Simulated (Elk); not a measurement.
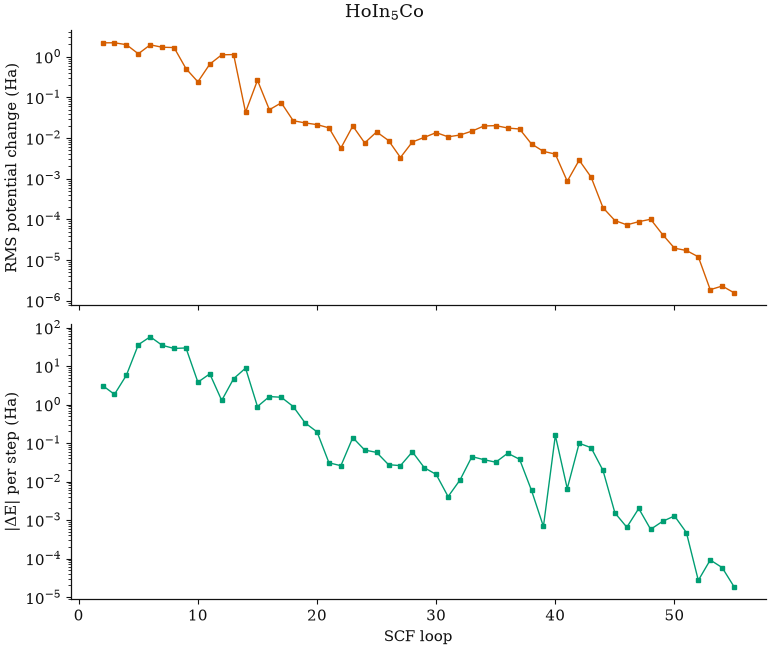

The plot shows the SCF loops of a calculation: RMS potential change, step-to-step change of the total energy. The target for the potential change is 10⁻⁶ Ha, and the program also tests an averaged energy change.

HoIn$_{5}$Co (P4mm, 7 atoms in the cell; atom 1 (Ho) moved by [0.0, 0.0, 0.1] Å); DFT, PBE, all-electron APW+lo, Dirac cores, scalar-relativistic bands in Elk 11.2.3, patched build; R·Gmax 7.5, smearing of 0.082 eV, 6×6×4 k-mesh, collinear spins.

> Did the calculation converge?

It was still iterating, at step 55, when the time limit ended it. The potential change comes down slowly and unevenly, and has reached only 1.6 × 10⁻⁶ when the run stops.

> What is the potential change at the start and at the end?

It starts near 2 and ends near 2 × 10⁻⁶ Ha.

Cost: the Elk run behind this (7 atoms in its input) was stopped at its time limit after 74 min of wall time on 2 threads (processor not recorded).
